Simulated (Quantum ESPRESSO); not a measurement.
# Energy-loss spectra of SnSe2 at finite momentum, part 2 of 2

What would EELS show for SnSe2 at finite q?

Quantum ESPRESSO 7.5; DFT, PBE, plane waves with norm-conserving potentials (PseudoDojo), scalar-relativistic, Liouville-Lanczos linear response at finite momentum transfer.

So far. Step 2 (Ground state): There is a gap, 0.79 eV on this mesh (points off the mesh can give less).

### Step 4. Loss function, TDDFT (continued)

|q| = 0.30 Å⁻¹. The momentum lies along (1.00, 0.00, 0.00); sum at mesh points, not converged in k. Table of loss function −Im 1/ε(q,E), q = 0.30 Å⁻¹ by energy loss; read off at these points:

| energy loss (eV) | loss function −Im 1/ε(q,E), q = 0.30 Å⁻¹ |
| --- | --- |
| 0.00 | 0 |
| 2.50 | 0.00634 |
| 5.00 | 0.0275 |
| 7.50 | 0.182 |
| 10.00 | 0.343 |
| 12.50 | 0.630 |
| 15.00 | 1.44 |
| 17.20 | 2.57 |
| 17.50 | 2.52 |
| 20.00 | 1.07 |
| 22.50 | 0.536 |
| 25.00 | 0.413 |
| 27.50 | 0.356 |
| 30.00 | 0.260 |
| 32.50 | 0.172 |
| 35.00 | 0.119 |
| 37.50 | 0.0890 |
| 40.00 | 0.0716 |

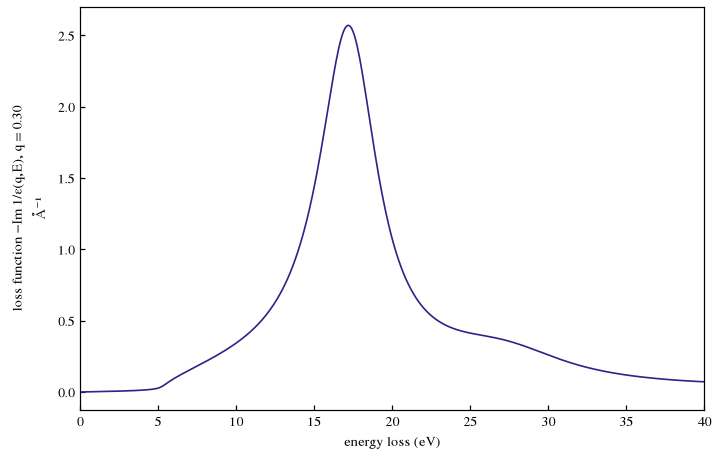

Loss function −Im 1/ε(q,E), q = 0.30 Å⁻¹, plotted against energy loss.

The loss function −Im 1/ε(q,E), q = 0.30 Å⁻¹ has its highest peak at 17.2 eV.

### Step 5. Loss function, RPA

The input, eels.in:

```
&lr_input
  prefix = 'x'
  outdir = './tmp'
  restart = .false.
/
&lr_control
  calculator = 'lanczos'
  itermax = 300
  q1 = 0.18196
  q2 = 0.0
  q3 = 0.0
  approximation = 'RPA_with_CLFE'
  pseudo_hermitian = .true.
/
```

The input, spectrum.in:

```
&lr_input
  prefix = 'x'
  outdir = './tmp'
  eels = .true.
  itermax0 = 300
  itermax = 20000
  extrapolation = 'osc'
  epsil = 0.02205
  units = 1
  start = 0.0
  end = 40
  increment = 0.08
/
```

Started as:

```console
$ mpirun -n 4 turbo_eels.x -nk 4 -in eels.in
$ turbo_spectrum.x -in spectrum.in
```

The program printed:

```text
[banner, memory and clock lines left out]

     IMPORTANT: XC functional enforced from input :
     Exchange-correlation= PBE
                           (   1   4   3   4   0   0   0)
     Any further DFT definition will be discarded

     G-vector sticks info

     I. Timrov, N. Vast, R. Gebauer, and S. Baroni,
     Electron energy loss and inelastic x-ray scattering cross sections
     from time-dependent density-functional perturbation theory
     Phys. Rev. B 88, 064301 (2013); ibid. 91, 139901 (2015).

     I. Timrov, N. Vast, R. Gebauer, and S. Baroni,
[...]
Lanczos iteration:    299
     alpha(00000299)=  0.000000
     beta (00000299)= 36.298861
     gamma(00000299)= 36.298861
     z1=       1  0.000000000000000E+00  0.000000000000000E+00

     Lanczos iteration:    300
     alpha(00000300)=  0.000000
     beta (00000300)= 36.617649
     gamma(00000300)= 36.617649
     z1=       1 -0.640826721493349E-02  0.645085810591403E-13
     End of Lanczos iterations

     Finished linear response calculation...

                                        0.00s GPU  (     150 calls)
                                        0.00s GPU  (    4050 calls)

     US routines

     EELS routines
                                        0.00s GPU  (     150 calls)
```

Run time: 20 min. Hardware: 4 MPI ranks of Arm Neoverse N1, shared host; peak memory 0.61 GiB; 81 min of CPU time.

This step gave:

```
f-sum rule violated by                                    : 70.31 %
centre of weight of the strongest loss peak in the window : 17.03 eV
```

|q| = 0.30 Å⁻¹. The momentum lies along (1.00, 0.00, 0.00); sum at mesh points, not converged in k. Table of loss function −Im 1/ε(q,E), q = 0.30 Å⁻¹ by energy loss; read off at these points:

| energy loss (eV) | loss function −Im 1/ε(q,E), q = 0.30 Å⁻¹ |
| --- | --- |
| 0.00 | 0 |
| 2.50 | 0.00630 |
| 5.00 | 0.0270 |
| 7.50 | 0.184 |
| 10.00 | 0.347 |
| 12.50 | 0.653 |
| 15.00 | 1.46 |
| 17.04 | 2.30 |
| 17.50 | 2.24 |
| 20.00 | 1.05 |
| 22.50 | 0.562 |
| 25.00 | 0.440 |
| 27.50 | 0.383 |
| 30.00 | 0.285 |
| 32.50 | 0.188 |
| 35.00 | 0.127 |
| 37.50 | 0.0911 |
| 40.00 | 0.0714 |

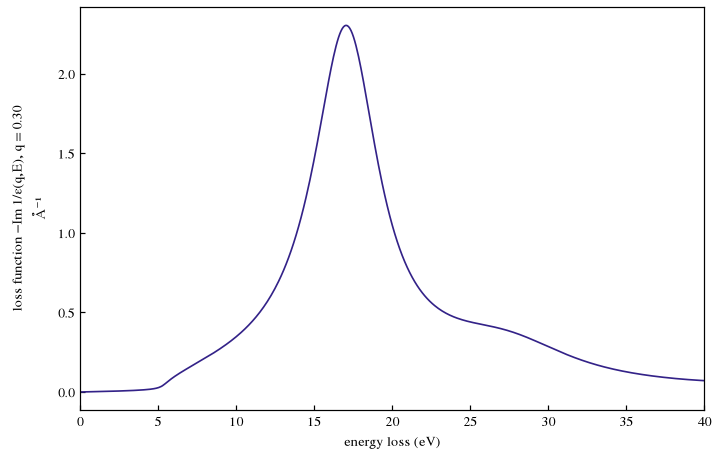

Loss function −Im 1/ε(q,E), q = 0.30 Å⁻¹, plotted against energy loss.

The centre of weight of the strongest loss peak goes from 17.2 to 17.0 eV, at about the same cost.

### Step 6. Results

```
centre of weight of the strongest loss peak in the window (loss function, TDDFT, q = 0.30 per Å) : 17.2 eV
centre of weight of the strongest loss peak in the window (loss function, RPA, q = 0.30 per Å)   : 17.0 eV
```

What this shows: The centre of weight of the loss peak changes by under 1 % in “loss function, RPA”. At q = 0.30 Å⁻¹ the loss function has distinct maxima near 17.2 eV. Heights and fine structure depend on the k-mesh and the broadening typed, and on the length of the Lanczos chain. The window ends at 40 eV, and stronger loss can lie above it. Excitons are missing, and the PBE gap shifts the onset of loss.

[Machine, clock, banner and «Message from routine» lines are left out of the logs.]

[Logs are printed without paths, hosts, clocks, repeated set-up lines and the standing remarks that a program may print on its own settings, such as how far it seeks lower states.]

[Hosts, paths, dates, database ids (printed as entryN), source tags and the programs' standing remarks are cut or masked in the printed files.]
